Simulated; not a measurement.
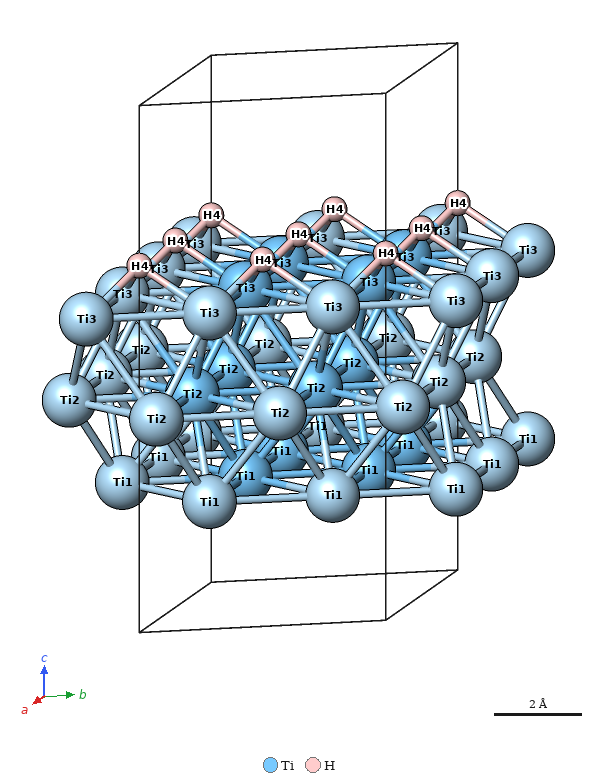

Fig. 1: The structure as given in the input (ball-and-stick view of the 2 × 2 repeat of the cell, with the vacuum cut short, seen slightly off an axis; neighbours outside the cell are drawn fainter; atoms are numbered from 1 in the order of the input). An atom can appear more than once, as a periodic image.

# Single-point calculation, with input and output: Ti3H

- system: Ti3H (slab, 4 atoms in the cell)
- method: DFT, LDA, plane waves, PAW, no spin polarisation

The structure derives from an entry of the Crystallography Open Database. Figures and captions count atoms from 1; the log counts them from 0 in places.

## Output
```
Engine: dft, aarch64-unknown-linux-gnu
Pseudopotentials: kind: paw
Pseudopotential: Ti, paw, valence charge 12, recommended cutoff 420 eV (normal), Ti.paw
Pseudopotential: H, paw, valence charge 1, recommended cutoff 420 eV (normal), H.paw
Functional definition: SPW92
  exchange = slater_x
  correlation = pw_c
Crystal: 4 atoms, lattice volume = 176.425 Å³
Basis set: ecut = 500 eV, 4539 PW (Γ)
Bands: 23, of which v1, the nominal top of the filled ones, is band 19 counted from 1 (18 counted from 0)
Symmetry: 6 space group operations
Space group: P3m1 (ITA 156), of the structure as read, at distance tolerance 5.6e-5 Å
k-points: 19 of 144 (time reversal used)
Non-local potential: Ti, projectors of the file, l = 0: 3, l = 1: 2, l = 2: 3, l = 3: 1
Non-local potential: H, projectors of the file, l = 0: 2, l = 1: 1
PAW form: soft (Blöchl's): semilocal exchange-correlation on the pseudo side does not see the compensation charge
PAW frozen core: Ti, regenerated for the run's functional, and the local potential with it (the file was generated under x = pbe(κ = 0.804, μ = 0.2195149727645171), c = pbe(β = 0.06672455060314922))
PAW one-centre angular grid: Ti, 590 points (default); XC on 64 Gauss nodes
PAW one-centre angular grid: H, 110 points (default); XC on 64 Gauss nodes
Initial density: superposition of atomic densities (neutral atoms: chi_scale 0, normalization atom), corrected by the library's trained network
Initial wavefunctions: pseudopotential atomic-orbital guess
Functional: x = slater, c = lda
SCF iter   1: F=—  HF=-7365.632796 eV  |F-HF|=—  |Δ(HF+E_count)|=         —  Δρ=9.09e-3  dr2=2.05e0  ethr=1.77e-3  p=0.008 e·Å  D=7.91e-3 V/Å  ΔV_dip=-0.19 eV  dr2_dipole=6.13e-1  V_vac-E_F(+/−)=4.32/4.51 eV  ⟨swp⟩=7.5  Hψ=2197  notcnv=0
efield: sawtooth ramp at fractional position 0.9557 (placed from the atoms, in the widest stretch of the axis that holds none; the zero of the levels goes with the place), width 0.0400; the density the first Hamiltonian is built on has a dipole p = 0.008 e·Å; the dipole correction subtracts the counter field D = 7.91e-3 V/Å, which shifts the + side's vacuum level by -0.19 eV against the − side's; the planar-averaged density in the ramp window peaks in size at 2.4e-5 e/Å³
preconditioner: auto → LDOS  [metal: Δε(μ)=0.018 eV  Ē_g=2.719 eV  σ=0.100 eV  W_gap=0.10  n_scr=14 (ndim 8)  ℏωp=10.1 eV  f_vac=0.621  D(μ)=5.05/eV (n_scr^D=16)  β→1.0]
SCF iter   2: F=—  HF=-7365.599379 eV  |F-HF|=—  |Δ(HF+E_count)|=   3.34e-2  Δρ=3.85e-3  dr2=5.52e-2  ethr=1.77e-3  p=-0.002 e·Å  D=-1.83e-3 V/Å  ΔV_dip=0.04 eV  dr2_dipole=3.28e-3  V_vac-E_F(+/−)=4.75/4.70 eV  ⟨swp⟩=2.0  Hψ=663  notcnv=0  defer=1
SCF iter   3: F=—  HF=-7365.593029 eV  |F-HF|=—  |Δ(HF+E_count)|=   6.35e-3  Δρ=1.42e-3  dr2=1.99e-2  ethr=1.49e-4  p=-0.006 e·Å  D=-5.96e-3 V/Å  ΔV_dip=0.14 eV  dr2_dipole=3.15e-3  V_vac-E_F(+/−)=4.82/4.67 eV  ⟨swp⟩=2.4  Hψ=776  notcnv=0  defer=1
SCF iter   4: F=—  HF=-7365.592256 eV  |F-HF|=—  |Δ(HF+E_count)|=   7.72e-4  Δρ=3.84e-4  dr2=1.98e-3  ethr=5.37e-5  p=-0.005 e·Å  D=-5.00e-3 V/Å  ΔV_dip=0.12 eV  dr2_dipole=5.46e-4  V_vac-E_F(+/−)=4.82/4.70 eV  ⟨swp⟩=1.5  Hψ=450  notcnv=0  defer=1
SCF iter   5: F=—  HF=-7365.592214 eV  |F-HF|=—  |Δ(HF+E_count)|=   4.20e-5  Δρ=1.01e-4  dr2=3.00e-5  ethr=5.34e-6  p=-0.005 e·Å  D=-5.17e-3 V/Å  ΔV_dip=0.12 eV  dr2_dipole=1.06e-6  V_vac-E_F(+/−)=4.83/4.70 eV  ⟨swp⟩=1.8  Hψ=504  notcnv=0  defer=1
SCF iter   6: F=—  HF=-7365.592169 eV  |F-HF|=—  |Δ(HF+E_count)|=   4.58e-5  Δρ=3.67e-5  dr2=5.45e-6  ethr=8.10e-8  p=-0.005 e·Å  D=-5.06e-3 V/Å  ΔV_dip=0.12 eV  dr2_dipole=1.21e-7  V_vac-E_F(+/−)=4.83/4.71 eV  ⟨swp⟩=2.1  Hψ=553  notcnv=0  defer=1
SCF iter   7: F=—  HF=-7365.592170 eV  |F-HF|=—  |Δ(HF+E_count)|=   1.79e-6  Δρ=1.22e-5  dr2=6.87e-7  ethr=1.47e-8  p=-0.005 e·Å  D=-4.97e-3 V/Å  ΔV_dip=0.12 eV  dr2_dipole=1.60e-8  V_vac-E_F(+/−)=4.83/4.71 eV  ⟨swp⟩=2.0  Hψ=498  notcnv=0  defer=1
SCF iter   8: F=-7365.592170 eV  HF=-7365.592170 eV  |F-HF|=4.93e-8  |Δ(HF+E_count)|=   8.92e-8  Δρ=3.13e-6  dr2=8.68e-8  ethr=2.70e-10  p=-0.005 e·Å  D=-4.89e-3 V/Å  ΔV_dip=0.12 eV  dr2_dipole=1.95e-8  V_vac-E_F(+/−)=4.83/4.71 eV  ⟨swp⟩=7.4  Hψ=1951  notcnv=0
SCF 1 converged in 8 iterations: F = -7365.592170 eV  dr2 = 8.68e-8
  greatest PAW one-centre occupation: 0.999 electrons in one spin orbital (limit 2), on the Ti atom at site 1 (counted from 0), in its partial waves of l = 0
```

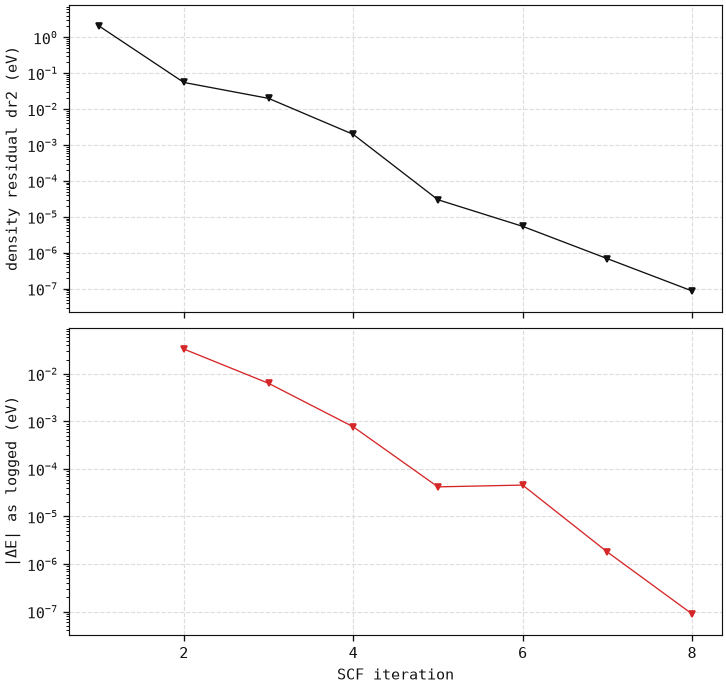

Fig. 2: Convergence of the self-consistent field: density residual dr2 and size of the energy change against the SCF iteration. The residual falls at every step.

```
SCF converged after 8 iterations
Free energy (F): -7365.592170 eV
Harris-Foulkes:  -7365.592170 eV  (|F-HF|=4.93e-8)
Internal energy: -7365.567984 eV  (E = F + TS)
E sigma→0 (E₀):  -7365.580077 eV
Entropy (-TS):   -0.024187 eV (-6.047 meV/atom)
Fermi energy:    0.664388 eV
Dipole field:    D = -0.004693 V/Å  (p = -0.004575 e·Å, saw-weighted, corrected)
Work function:   Φ+ = 4.8261 eV   Φ− = 4.7152 eV
Levels:          The Fermi level and band energies are counted from a zero that moves with the ramp; work functions are not
--- Per-component energies (eV) ---
  E_band       = -923.660408
  E_kinetic    = 828.479411
  E_local      = -36245.518708  (includes V_loc(G=0)·N_el)
  E_nonlocal   = 38.093295
  E_hartree    = 17672.402555
  E_xc         = -296.874835
  E_vxc        = -373.915458  (∫ρ·V_xc dr)
  E_paw        = -2997.436797  (= ΣΔE_a)
  E_vpaw       = -515.572726  (= ΣTr[D̂ρ^β])
  E_aug_tail   = -0.000014  (compensation charges beyond the density's cutoff)
  E_efield     = 0.000011  (sawtooth field / dipole correction)
  E_vefield    = -0.075355  (∫n·V_field dr)
  E_ewald      = 13634.309247
  E_core_change = 0.977851  (= ΣΔE_core)
  E_smearing   = -0.024187  (= −TS)
  E_closure    = 0.000000  (closes the sum)
  Σ components = -7365.592170   (vs F -7365.592170, Δ=0.00e0)
--- Forces (eV/Å), atoms counted from 1 ---
  atom   1  Ti     0.00000000    -0.00000000     0.45887084
  atom   2  Ti     0.00000000     0.00000000    -0.09211715
  atom   3  Ti     0.00000000    -0.00000000    -0.24433789
  atom   4  H     -0.00000000     0.00000000    -0.12219106
  max |Σ_I F_I| component: 2.25e-4 eV/Å
--- Band table (eV; the first three rows and the last of 19) ---
  k-point 0: bands = ["-55.5948", "-55.5539", "-55.2345", "-32.4244", "-32.2455", "-31.8257", "-31.8257", "-31.8053", "-31.8053", "-31.6565", "-31.5494", "-31.5494", "-5.8381", "-4.3235", "-2.5615", "-0.5094", "0.6074", "1.3113", "1.3500", "1.3500", "1.4093", "1.4093", "1.7360"]
  k-point 1: bands = ["-55.5893", "-55.5484", "-55.2302", "-32.4133", "-32.2438", "-31.8632", "-31.8439", "-31.8343", "-31.8130", "-31.6491", "-31.5786", "-31.5558", "-5.6747", "-4.1516", "-2.4003", "-0.4981", "0.6049", "1.0131", "1.2319", "1.3846", "1.4513", "1.5316", "1.5638"]
  k-point 2: bands = ["-55.5742", "-55.5334", "-55.2186", "-32.3830", "-32.2409", "-31.9623", "-31.9372", "-31.8575", "-31.8341", "-31.6603", "-31.6383", "-31.5734", "-5.2200", "-3.6711", "-1.9728", "-0.5129", "0.4716", "0.6217", "0.8452", "1.1672", "1.6040", "1.6707", "1.8615"]
  k-point 18: bands = ["-55.5023", "-55.4597", "-55.1629", "-32.2837", "-32.2289", "-32.1930", "-32.1570", "-32.1510", "-32.1414", "-31.8522", "-31.7861", "-31.6650", "-3.1055", "-0.8354", "-0.5628", "-0.5489", "-0.1978", "0.2058", "0.6300", "0.8182", "0.8262", "1.0064", "2.4684"]
```

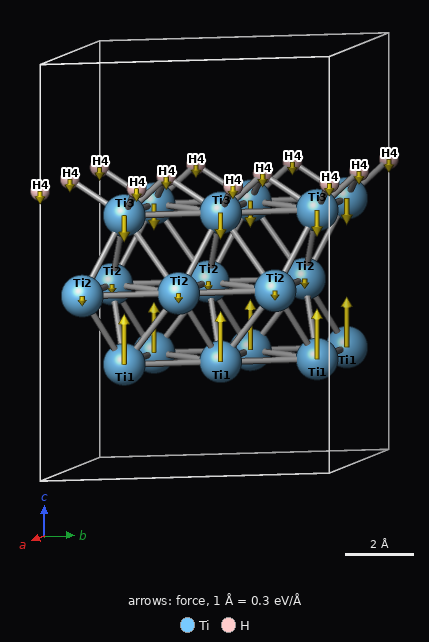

Fig. 3: Forces on the atoms as yellow arrows (ball-and-stick view of the 2 × 3 repeat of the cell, with the vacuum cut short, seen slightly off an axis; atoms are numbered from 1 in the order of the input). The largest act on Ti1 (0.46 eV/Å); Ti3 (0.24 eV/Å). The geometry is not a stationary point of this energy.

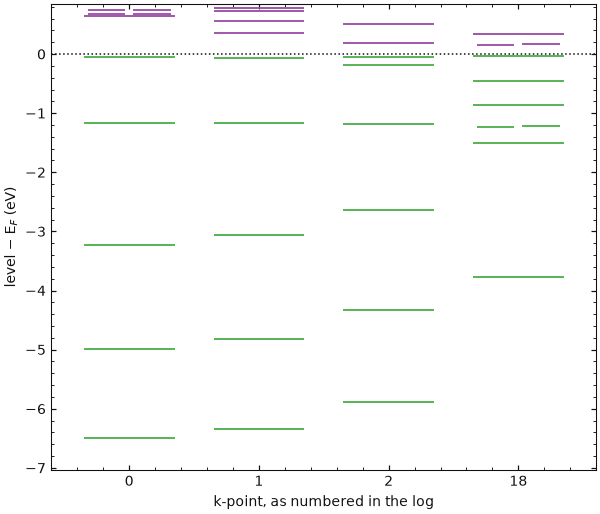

Fig. 4: Kohn–Sham levels near the Fermi level (dotted) at the few k-points that the log prints; levels within 0.02 eV of each other stand side by side. The system is metallic on the full mesh.

The run was set up as follows.

## Input file
```yaml
crystal:
  lattice:
    - [2.9357969418, 0.0, 0.0]
    - [-1.4678984709, 2.5424747319, 0.0]
    - [0.0, 0.0, 23.6361929095]
  atoms:
    - { symbol: Ti, position: [0.3333333333, 0.6666666667, 0.3596179821] }
    - { symbol: Ti, position: [0.6666666667, 0.3333333333, 0.4525078788] }
    - { symbol: Ti, position: [0.3333333333, 0.6666666667, 0.5485629749] }
    - { symbol: H, position: [0.0, 0.0, 0.5917086023] }
basis:
  ecutwfc: 500
  ecutrho_ratio: 9
kpoints:
  mp_grid: { grid: [12, 12, 1] }
hamiltonian:
  xc: lda
scf:
  occupations: { method: gaussian, width: 0.1 }
output:
  forces: true
  eigenvalues: true
efield:
  axis: 3
  dipole_correction: true
  ramp_width: 0.04
```

Launch command:
```bash
dft run input.yaml --threads 2 --pin off --max-ram 5120MiB --backend cpu --events-out ev --progress --plain --runs-dir out
```

## Key numbers

| quantity | value |
| --- | --- |
| outcome | converged |
| electrons treated | 37 |
| free energy | −7365.5922 eV |
| Fermi energy | 0.664 eV |
| gap on the k-point mesh | none (metallic) |
| largest force (length of the vector) | 0.459 eV/Å |
| hardware | 2 threads of Arm Neoverse V2, 24 GiB of memory available, shared host |
| wall time | 3.4 s (CPU time 6.5 s) |
| peak memory | 0.52 GiB |

## Remarks

Settings chosen away from the usual ones: basis.ecutrho_ratio set to 9; hamiltonian.xc set to lda (from r2scan).
